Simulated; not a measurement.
## Single-point calculation of CoO

The run: single-point calculation of CoO (R3m, 4 atoms in the cell). Method and program: DFT PBE, scalar-relativistic, plane waves, PAW, PAW set soft_1, spin-polarised.

The structure derives from a Materials Project entry. Figures and captions count atoms from 1; the log counts them from 0 in places.

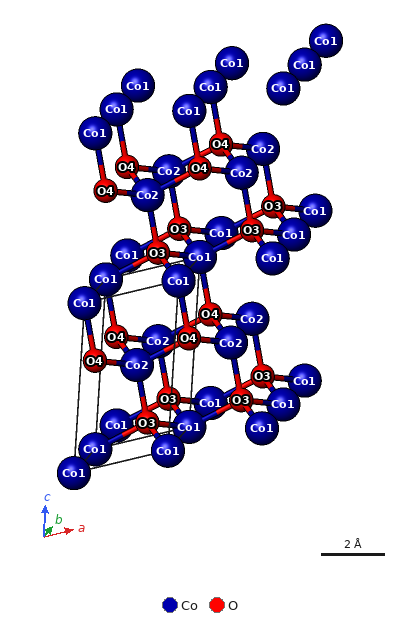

The structure as given in the input (ball-and-stick view of the reduced cell, repeated 2 × 2 × 2, seen slightly off an axis; atoms are numbered from 1 in the order of the input). An atom can appear more than once, as a periodic image. Near neighbours in the periodic cell (some may lie outside the picture): Co has 4 O at 1.91 to 1.96 Å; O has 4 Co at 1.91 to 1.96 Å.

Input:
```yaml
crystal:
  lattice:
    - [1.6022198417, 0.9250420569, 5.1329417806]
    - [-1.6022198417, 0.9250420569, 5.1329417806]
    - [0.0, -1.8500841138, 5.1329417806]
  atoms:
    - { symbol: Co, position: [0.99948773, 0.99948773, 0.99948773], spin: -3.0 }
    - { symbol: Co, position: [0.49949059, 0.49949059, 0.49949059], spin: 3.0 }
    - { symbol: O, position: [0.37549553, 0.37549553, 0.37549553] }
    - { symbol: O, position: [0.8755255, 0.8755255, 0.8755255] }
basis:
  ecutwfc: 520.0
kpoints:
  mp_grid: { grid: [6, 6, 6] }
hamiltonian:
  xc: pbe
  pseudopotentials: { kind: paw, paw: { folder: soft_1 } }
scf:
  occupations: { method: gaussian, width: 0.1 }
  lower_state_search: "off"
output:
  forces: true
  stress: true
  eigenvalues: true
  populations: true
magnetization:
  spin_polarized: true
```

Launch command:
```bash
dft run input.yaml --threads 4 --pin off --max-ram 8192MiB --backend cpu --events-out ev --progress --plain --runs-dir out
```

Output:
```
basis.fft_grid_basis auto: the FFT boxes are laid along the combinations [[1, 0, -1], [0, 1, -1], [0, 0, 1]] of the cell's own vectors, 3.204, 3.204 and 5.456 Å long. The dense box has 24×24×45 points. Along the cell's own vectors, as sized, it would have 45×45×45, 3.52 times as many. Of the 6 symmetry operations that the crystal satisfies within crystal.symmetry.tolerance (time reversal apart; of a slab, those that keep its plane) the dense box along the cell's own vectors carries 6, and the one as laid loses 4 of those. basis.fft_grid_basis: typed keeps the cell's own vectors: state it where this run's energies or levels are differenced outside the engine with another run's, or held beside a run that keeps those vectors.
Engine: dft, aarch64-unknown-linux-gnu
Pseudopotentials: kind: paw
Pseudopotential: Co, paw, valence charge 17, recommended cutoff 420 eV (normal), [file]
Pseudopotential: O, paw, valence charge 6, recommended cutoff 420 eV (normal), [file]
Functional definition: PBE
  parameter kappa = 0.804
  parameter beta = 0.06672455060314922
  exchange = pbe_x(kappa = kappa, mu = beta*pi^2/3)
  correlation = pbe_c(beta = beta)
Crystal: 4 atoms, lattice volume = 45.646 Å³
Basis set: ecut = 520 eV, 1213 PW (Γ), FFT grids on a1−a3, a2−a3, a3, exchange–correlation on 48×48×90 points (8 copies of the dense FFT grid, shifted against one another)
Bands: 32, of which v1, the nominal top of the filled ones, is band 23 counted from 1 (22 counted from 0)
Symmetry: 6 space group operations
Space group: R3m (ITA 160), of the structure as read, at distance tolerance 3.6e-5 Å
Magnetic group: BNS 160.65 (UNI 1295), of the structure as read, at distance tolerance 3.6e-5 Å
k-points: 32 of 216 (time reversal used)
Non-local potential: Co, projectors of the file, l = 0: 3, l = 1: 2, l = 2: 3, l = 3: 1
Non-local potential: O, projectors of the file, l = 0: 2, l = 1: 2, l = 2: 1
PAW form: soft (Blöchl's): semilocal exchange-correlation on the pseudo side does not see the compensation charge
PAW one-centre angular grid: Co, 590 points (default); XC on 64 Gauss nodes
PAW one-centre angular grid: O, 110 points (default); XC on 64 Gauss nodes
Initial density: superposition of atomic densities (chi_scale 0.1, normalization cell, long waves kept (reshape's long-wave potential 0.00 eV rms))
Starting moments: Σ|m| = 6 μB on 2 of 4 sites
Starting magnetic order: compensated ferrimagnet; no operation exchanges its spin sublattices
Initial wavefunctions: pseudopotential atomic-orbital guess
Functional: x = pbe(κ = 0.804, μ = 0.2195149727645171), c = pbe(β = 0.06672455060314922)
SCF iter   1: F=—  HF=-11389.580320 eV  |F-HF|=—  |Δ(HF+E_count)|=         —  Δρ=2.23e-1 (↑2.23e-1 ↓2.23e-1)  dr2=4.46e1  dr2_m=7.81e0  M=-0.001 μB ∫|m|=3.025 μB  β_m=0.30  ethr=3.10e-3  ⟨swp⟩=5.1  Hψ=7520  notcnv=0  defer=37
preconditioner: auto → Kerker (q_TF=auto, 2.732 Å⁻¹)  [metal: Δε(μ)=0.006 eV  Ē_g=12.377 eV  σ=0.100 eV  W_gap=0.03  n_scr=16 (ndim 8)  ℏωp=30.1 eV  f_vac=0.000  D(μ)=5.84/eV (n_scr^D=90)]
spin=Collinear: Kerker preconditioning applied to the charge; magnetization (m = ρ↑ − ρ↓) channel mixes plain (no charge-response kernel on spin).
SCF iter   2: F=—  HF=-11385.242577 eV  |F-HF|=—  |Δ(HF+E_count)|=    4.34e0  Δρ=5.45e-2 (↑5.45e-2 ↓5.43e-2)  dr2=1.73e0  dr2_m=6.04e-1  M=0.005 μB ∫|m|=5.088 μB  β_m=0.30  ethr=3.10e-3  ⟨swp⟩=3.1  Hψ=4782  notcnv=0  defer=210
Mixer restart at iter 2: flushing history
spin-set hold released at iteration 2 (the charge has settled, or the pull on large starting moments outlasts its swing): the magnetisation degrees of freedom join the quasi-Newton model from the next iteration; the mixer history was flushed
SCF iter   3: F=—  HF=-11384.921574 eV  |F-HF|=—  |Δ(HF+E_count)|=   3.21e-1  Δρ=4.36e-2 (↑4.27e-2 ↓4.36e-2)  dr2=7.63e-1  dr2_m=5.78e-1  M=-0.007 μB ∫|m|=4.888 μB  β_m=0.48  ethr=3.10e-3  ⟨swp⟩=2.8  Hψ=3466  notcnv=0  defer=222
SCF iter   4: F=—  HF=-11384.949575 eV  |F-HF|=—  |Δ(HF+E_count)|=   2.80e-2  Δρ=2.56e-2 (↑2.56e-2 ↓2.33e-2)  dr2=2.75e-1  dr2_m=1.70e-1  M=0.015 μB ∫|m|=4.881 μB  β_m=0.74  ethr=1.66e-3  ⟨swp⟩=2.0  Hψ=2232  notcnv=0  defer=222
SCF iter   5: F=—  HF=-11385.083623 eV  |F-HF|=—  |Δ(HF+E_count)|=   1.34e-1  Δρ=1.69e-2 (↑1.69e-2 ↓1.05e-2)  dr2=2.60e-1  dr2_m=6.48e-3  M=-0.026 μB ∫|m|=4.899 μB  β_m=0.79  ethr=5.98e-4  ⟨swp⟩=2.6  Hψ=3694  notcnv=0  defer=230
SCF iter   6: F=—  HF=-11385.105709 eV  |F-HF|=—  |Δ(HF+E_count)|=   2.21e-2  Δρ=1.83e-2 (↑1.52e-2 ↓1.83e-2)  dr2=4.13e-1  dr2_m=4.87e-3  M=0.044 μB ∫|m|=4.882 μB  β_m=0.65  ethr=5.66e-4  ⟨swp⟩=2.4  Hψ=2701  notcnv=0  defer=230
SCF iter   7: F=—  HF=-11385.078269 eV  |F-HF|=—  |Δ(HF+E_count)|=   2.74e-2  Δρ=6.49e-3 (↑3.19e-3 ↓6.49e-3)  dr2=3.13e-2  dr2_m=1.77e-3  M=0.008 μB ∫|m|=4.915 μB  β_m=0.68  ethr=5.66e-4  ⟨swp⟩=2.0  Hψ=2866  notcnv=0  defer=234
SCF iter   8: F=—  HF=-11385.078346 eV  |F-HF|=—  |Δ(HF+E_count)|=   7.72e-5  Δρ=2.06e-3 (↑1.18e-3 ↓2.06e-3)  dr2=3.32e-3  dr2_m=4.04e-4  M=0.002 μB ∫|m|=4.925 μB  β_m=0.84  ethr=6.79e-5  ⟨swp⟩=2.0  Hψ=2216  notcnv=0  defer=234
SCF iter   9: F=—  HF=-11385.079500 eV  |F-HF|=—  |Δ(HF+E_count)|=   1.15e-3  Δρ=1.04e-3 (↑1.04e-3 ↓9.09e-4)  dr2=7.38e-4  dr2_m=1.84e-5  M=0.001 μB ∫|m|=4.934 μB  β_m=0.70  ethr=7.22e-6  ⟨swp⟩=2.0  Hψ=2758  notcnv=0  defer=234
SCF iter  10: F=—  HF=-11385.079346 eV  |F-HF|=—  |Δ(HF+E_count)|=   1.53e-4  Δρ=2.26e-4 (↑2.26e-4 ↓1.72e-4)  dr2=2.65e-5  dr2_m=5.33e-6  M=0.000 μB ∫|m|=4.936 μB  β_m=0.85  ethr=1.61e-6  ⟨swp⟩=2.0  Hψ=2863  notcnv=0  defer=234
SCF iter  11: F=—  HF=-11385.079450 eV  |F-HF|=—  |Δ(HF+E_count)|=   1.04e-4  Δρ=1.12e-4 (↑6.37e-5 ↓1.12e-4)  dr2=2.05e-6  dr2_m=2.59e-6  M=0.000 μB ∫|m|=4.936 μB  β_m=0.91  ethr=5.76e-8  ⟨swp⟩=2.0  Hψ=2678  notcnv=0  defer=234
SCF iter  12: F=—  HF=-11385.079453 eV  |F-HF|=—  |Δ(HF+E_count)|=   2.87e-6  Δρ=4.68e-5 (↑4.68e-5 ↓2.36e-5)  dr2=7.94e-7  dr2_m=3.44e-7  M=0.000 μB ∫|m|=4.935 μB  β_m=0.94  ethr=4.47e-9  ⟨swp⟩=2.0  Hψ=2738  notcnv=0  defer=234
SCF iter  13: F=—  HF=-11385.079453 eV  |F-HF|=—  |Δ(HF+E_count)|=   3.04e-7  Δρ=4.37e-5 (↑4.37e-5 ↓1.59e-5)  dr2=1.09e-6  dr2_m=1.37e-7  M=0.000 μB ∫|m|=4.935 μB  β_m=0.93  ethr=1.73e-9  ⟨swp⟩=2.0  Hψ=2702  notcnv=0  defer=234
SCF iter  14: F=-11385.079453 eV  HF=-11385.079453 eV  |F-HF|=4.31e-8  |Δ(HF+E_count)|=   7.39e-8  Δρ=1.12e-5 (↑1.12e-5 ↓6.06e-6)  dr2=6.31e-8  dr2_m=1.60e-8  M=0.000 μB ∫|m|=4.935 μB  ethr=2.17e-10  ⟨swp⟩=8.5  Hψ=9943  notcnv=0
SCF 1 converged in 14 iterations: F = -11385.079453 eV  dr2 = 6.31e-8
  greatest PAW one-centre occupation: 1.003 electrons in one spin orbital (limit 2), on the Co atom at site 1 (counted from 0), in its partial waves of l = 1
```

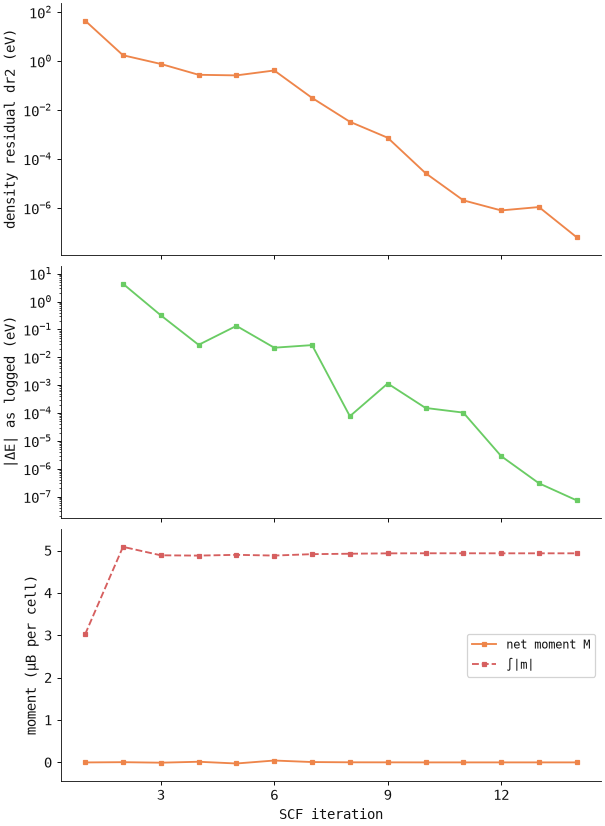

Convergence of the self-consistent field: density residual dr2, size of the energy change and magnetic moment against the SCF iteration. The residual falls almost steadily, with no more than small rises. The net moment stays at 0.0 μB per cell.

```
SCF converged after 14 iterations
Magnetization: 0.0000 μB (23.0000 up, 23.0000 down)
Absolute magnetization: 4.9340 μB (∫|ρ↑−ρ↓|, with the PAW one-centre terms)
Spin contamination: 2.4770 ħ² per cell (⟨S²⟩ above its minimum at these occupations)
Per-site moments (μB) at R_I (Å): [(-2.0615036490916747, 0.7874100006093925), (2.061890874056402, 0.7876185372767301), (-0.14325054886191474, 0.7876185372767301), (0.14315750395923396, 0.7874100006093925)]
Free energy (F): -11385.079453 eV
Harris-Foulkes:  -11385.079453 eV  (|F-HF|=4.31e-8)
Internal energy: -11385.077065 eV  (E = F + TS)
E sigma→0 (E₀):  -11385.078259 eV
Entropy (-TS):   -0.002388 eV (-0.597 meV/atom)
Fermi energy:    11.390319 eV
--- Per-component energies (eV) ---
  E_band       = -734.980879
  E_kinetic    = 910.723440
  E_local      = -7382.049595  (includes V_loc(G=0)·N_el)
  E_nonlocal   = 987.441398
  E_hartree    = 3184.418887
  E_xc         = -321.167026
  E_vxc        = -411.393717  (∫ρ·V_xc dr)
  E_paw        = -3477.034584  (= ΣΔE_a)
  E_vpaw       = -1208.526031  (= ΣTr[D̂ρ^β])
  E_aug_tail   = 0.000243  (compensation charges beyond the density's cutoff)
  E_ewald      = -5287.409829
  E_smearing   = -0.002388  (= −TS)
  E_closure    = -0.000000  (closes the sum)
  Σ components = -11385.079453   (vs F -11385.079453, Δ=0.00e0)
--- Forces (eV/Å), atoms counted from 1 ---
  atom   1  Co     0.00000000    -0.00000000    -0.12916090
  atom   2  Co    -0.00000000    -0.00000000    -0.13253985
  atom   3  O      0.00000000     0.00000000     0.13448946
  atom   4  O      0.00000000     0.00000000     0.12725290
  max |Σ_I F_I| component: 4.16e-5 eV/Å
--- Stress (GPa, compression-positive) ---
        0.023361       0.000000       0.000000
        0.000000       0.023361      -0.000000
        0.000000      -0.000000      -2.260840
  P = ⅓ Tr σ = -0.7380 GPa (-7.380 kbar)
--- Band table (eV; the first three rows and the last of 64) ---
  k-point 0 ↑: bands = ["-85.3327", "-82.6564", "-48.7682", "-48.5335", "-48.5335", "-46.1437", "-45.9286", "-45.9286", "-8.7724", "-8.0513", "4.2916", "5.2013", "5.2013", "5.3296", "6.1335", "6.1335", "9.1796", "9.1796", "9.5079", "10.3071", "10.3071", "11.0651", "11.0651", "11.4183", "13.0032", "13.3481", "13.3481", "16.9632", "18.6612", "24.7320", "24.7320", "25.3749"]
  k-point 1 ↑: bands = ["-85.3324", "-82.6561", "-48.7678", "-48.5373", "-48.5345", "-46.1433", "-45.9331", "-45.9297", "-8.6326", "-7.9974", "4.5394", "4.9035", "5.2976", "5.3970", "5.7893", "6.1821", "8.9872", "9.1540", "9.3623", "10.1908", "10.2116", "10.7538", "11.0280", "12.3136", "12.9098", "13.1309", "13.1709", "17.9078", "18.7692", "22.9034", "23.7563", "24.8492"]
  k-point 2 ↑: bands = ["-85.3319", "-82.6555", "-48.7670", "-48.5449", "-48.5364", "-46.1423", "-45.9420", "-45.9320", "-8.3262", "-7.9060", "4.4657", "4.9509", "5.3152", "5.5025", "5.5700", "6.2579", "8.4846", "9.1733", "9.2155", "9.7303", "10.0403", "10.8094", "10.9318", "11.9791", "12.3952", "12.7521", "14.9277", "18.5243", "19.7467", "21.3278", "21.7342", "24.0177"]
  k-point 31 ↓: bands = ["-85.3330", "-82.6559", "-48.7684", "-48.5339", "-48.5339", "-46.1432", "-45.9283", "-45.9283", "-8.5435", "-8.2934", "4.4349", "4.8409", "5.2427", "5.2427", "6.1340", "6.1340", "9.0808", "9.0808", "9.9523", "10.0867", "10.0867", "11.3603", "11.3603", "12.2290", "13.3204", "13.3204", "13.8253", "14.2829", "21.6883", "21.9522", "25.1693", "25.1693"]
--- Löwdin populations: 4 sites ---
  site symbol       q [e]    m [muB]
     0     Co     15.9188    -2.2423
     1     Co     15.9189     2.2425
     2      O      6.9295    -0.1961
     3      O      6.9294     0.1960
  spilling = 0.006596 (of n_electrons = 46.000000)
```

File populations.tsv:
```
# site	symbol	l	j	q_up	q_dn
# orbitals = lowdin
# n_electrons = 46.000000
# spilling = 0.006596
0	Co	0_3S	-	0.999586	0.999538
0	Co	0_4S	-	0.220939	0.231690
0	Co	1_3P	-	2.997747	2.998599
0	Co	2_3D	-	2.619948	4.850736
1	Co	0_3S	-	0.999538	0.999587
1	Co	0_4S	-	0.231703	0.220960
1	Co	1_3P	-	2.998600	2.997748
1	Co	2_3D	-	4.850889	2.619892
2	O	0_2S	-	0.901817	0.921700
2	O	1_2P	-	2.464860	2.641075
3	O	0_2S	-	0.921683	0.901831
3	O	1_2P	-	2.641003	2.464894
```

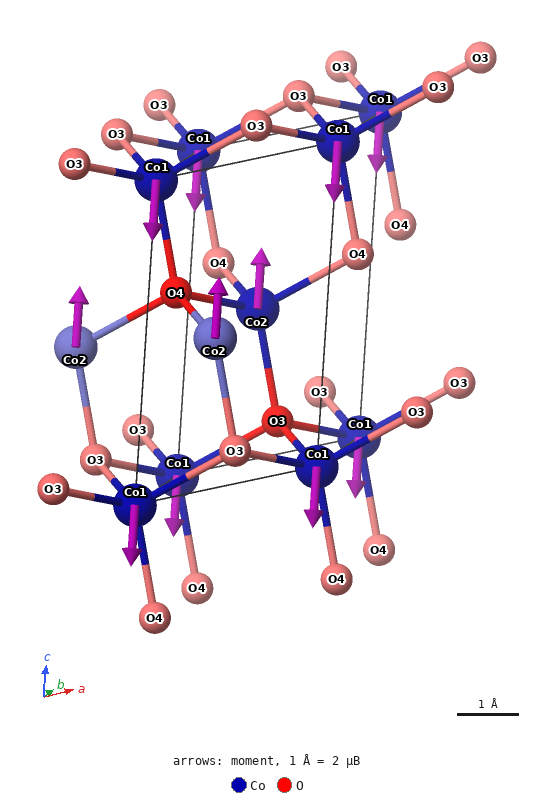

Magnetic moments of the sites as pink arrows (ball-and-stick view of the reduced cell, seen slightly off an axis; neighbours outside the cell are drawn fainter; atoms are numbered from 1 in the order of the input); small moments hardly show. The run is collinear, so the axis drawn is arbitrary. Site moments: Co2 (2.06 μB); Co1 (−2.06 μB); O3 (−0.14 μB); O4 (0.14 μB). They are counted near the atoms and needn't add up to the moment of the cell.

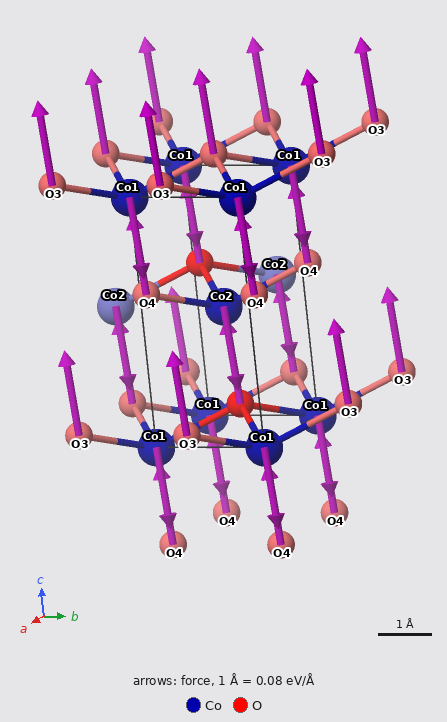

Forces on the atoms as pink arrows (ball-and-stick view of the reduced cell, seen slightly off an axis; neighbours outside the cell are drawn fainter; atoms are numbered from 1 in the order of the input). The largest act on O3 (0.13 eV/Å); Co1, Co2 (0.13 eV/Å); O4 (0.13 eV/Å). The geometry is not a stationary point of this energy.

Summary:

- outcome: converged
- space group (tolerance 0.01 Å): R3m (160)
- electrons treated: 46
- free energy: −11385.0795 eV
- Fermi energy: 11.390 eV
- gap on the k-point mesh: 0.06 eV
- net moment of the cell: 0.00 μB
- integrated absolute moment: 4.93 μB
- pressure: −0.74 GPa
- largest force (length of the vector): 0.134 eV/Å
- hardware: 4 threads of Arm Neoverse V2, 24 GiB of memory available, shared host
- wall time: 4.2 s (CPU time 16 s)
- peak memory: 0.39 GiB

Remarks:

The electronic state found may not be the lowest one. Semilocal DFT without U tends to delocalise the d electrons of such compounds and to underestimate the gap.
